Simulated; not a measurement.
**SiH₄ (triplet): trial inputs and their diagnosis at distance Si1–H2 = 1.660 Å**

2 inputs are run for SiH₄ (triplet) as typed; the log has to tell whether the result can be used and what must change.

Program: an electronic-structure code, Gaussian basis. Level of theory: the settings change from run to run. These are calculated values, not measurements.

19 further runs of the same task are left out: 12 that didn't finish, 7 set aside as unsound or not needed.

## (1) The geometry

The geometry derives from a PBE0/def2-TZVP stationary point (not a proven minimum). One bond is set to the value named and the two fragments are kept rigid.

5 atoms, charge 0, spin multiplicity 3.

Atoms are counted from 1 here; the program's logs count them from 0.

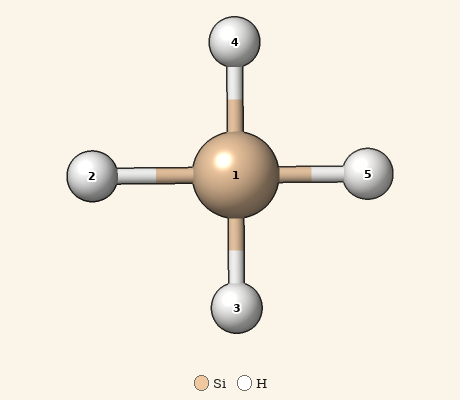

The geometry (silicon light orange, hydrogen white); atoms are numbered from 1 in the order of the file.

As a file:

```xyz
5
charge 0, multiplicity 3
Si    0.00003   -0.00291   -0.00289
H    -0.01248    1.17493    1.16678
H    -0.01647   -1.08054    1.08210
H     0.01653    1.07472   -1.08788
H     0.01156   -1.08802   -1.08047
```

## (2) Attempt 1

in.yaml

```yaml
crystal:
  periodic: [false, false, false]
  atoms:
    - {symbol: Si, position_ang: [0.000031, -0.002910, -0.002890]}
    - {symbol: H, position_ang: [-0.012479, 1.174933, 1.166780]}
    - {symbol: H, position_ang: [-0.016466, -1.080543, 1.082097]}
    - {symbol: H, position_ang: [0.016528, 1.074722, -1.087877]}
    - {symbol: H, position_ang: [0.011556, -1.088017, -1.080466]}
basis:
  gaussian: {orbitals: def2-mTZVP, fitting: {mean_field: def2-universal-jkfit}, point_charges: [{charge: 1.00, position_ang: [4.779, 0.274, -0.794]}]}
magnetization: {spin_polarized: false, initial_magnetization: 2}
correlation: {active_space: {ras: {orbitals: [8, 2, 24], electrons: 19, max_holes: 2, max_particles: 2}, fixed_orbitals: true}}
scf: {lower_state_search: off}
```

The run is started by

```bash
$ dft run in.yaml --threads 1 --pin off --events-out ev --progress --plain --max-ram 2393MiB
```

What it wrote:

```text
Functional definition: HF
  name "HF"
  cite "Fock, Z. Phys. 61, 126 (1930) doi:10.1007/BF01340294"
  parent pbe
  exchange = exact_x
  correlation = 0
these checks for a lower state are left out or cut short: stability, starts, cluster_reference, orbital_swaps, neighbouring_geometries, increment
200 factors; integrals over basis functions are off by at most 7.7e-1 eV
mean field evaluation 1: about -7919.2784 eV, gradient 8.0e0 eV
mean field evaluation 2: about -7919.6545 eV, gradient 2.1e0 eV
mean field evaluation 4: about -7919.6840 eV, gradient 2.3e-1 eV
mean field -7919.68822069 eV, -291.0431739528 hartree, gradient 2.8e-6 eV, S^2 2.000000; 0 other end points of the search recorded, 0 dependent functions left out
reference -7919.68822069 eV, -291.0431739528 hartree; 10, 8 occupied and 24, 26 virtual orbitals, 200 factors
Error: 19 electrons in 34 orbitals form no window around the highest filled level of the reference
```

Wall time 0.09 s (1 thread of Arm Neoverse V1, shared host).

Diagnosis: The run stopped with an error. The electron count of the restricted space is wrong. Cure: count the correlated electrons again.

## (3) Attempt 2

in.yaml

```yaml
crystal:
  periodic: [false, false, false]
  atoms:
    - {symbol: Si, position_ang: [0.000031, -0.002910, -0.002890]}
    - {symbol: H, position_ang: [-0.012479, 1.174933, 1.166780]}
    - {symbol: H, position_ang: [-0.016466, -1.080543, 1.082097]}
    - {symbol: H, position_ang: [0.016528, 1.074722, -1.087877]}
    - {symbol: H, position_ang: [0.011556, -1.088017, -1.080466]}
basis:
  gaussian: {orbitals: 6-31G}
magnetization: {spin_polarized: false, initial_magnetization: 2}
correlation: {method: fic_mrcisd_q, electrons: outside_noble_gas, active_space: {window: {electrons: 4, orbitals: 4}, states: [{multiplicity: 3, irrep: 12, weights: [1]}]}}
```

Same command.

What it wrote:

```text
Functional definition: HF
  name "HF"
  cite "Fock, Z. Phys. 61, 126 (1930) doi:10.1007/BF01340294"
  parent pbe
  exchange = exact_x
  correlation = 0
the irreps are read with x along [1.000, -0.002, 0.013], y along [-0.011, -0.705, 0.709] and z along [0.008, -0.710, -0.705] of the geometry given
459 factors; integrals over basis functions are off by at most 2.9e-8 eV
mean field evaluation 1: about -7917.8814 eV, gradient 7.2e0 eV
mean field evaluation 2: about -7917.8835 eV, gradient 7.2e0 eV
mean field evaluation 4: about -7918.1865 eV, gradient 3.3e-1 eV
mean field evaluation 8: about -7918.1897 eV, gradient 1.6e-5 eV
mean field -7918.18971116 eV, -290.9881047435 hartree, gradient 1.7e-6 eV, S^2 2.000000; 0 other end points of the search recorded, 0 dependent functions left out
reference -7918.18971116 eV, -290.9881047435 hartree; 10, 8 occupied and 11, 13 virtual orbitals, 459 factors
Error: the irrep 12 is not accepted for these orbitals, which take A1, B1, B2, A2, or 1 to 4
```

Wall time 0.15 s (1 thread of Arm Neoverse V1, shared host).

What is wrong: The run stopped with an error. The symmetry label isn't in the molecule's group. To mend it, name an irrep that the log lists.

## (4) How the runs ended

| attempt | level | ended | cause | time |
| --- | --- | --- | --- | --- |
| 1 | CISD/def2-mTZVP | stopped by an error | the electron count of the restricted space is wrong | 0.09 s |
| 2 | MRCISD+Q(4,4)/6-31G | stopped by an error | the symmetry label isn't in the molecule's group | 0.15 s |

2 stopped by an error.
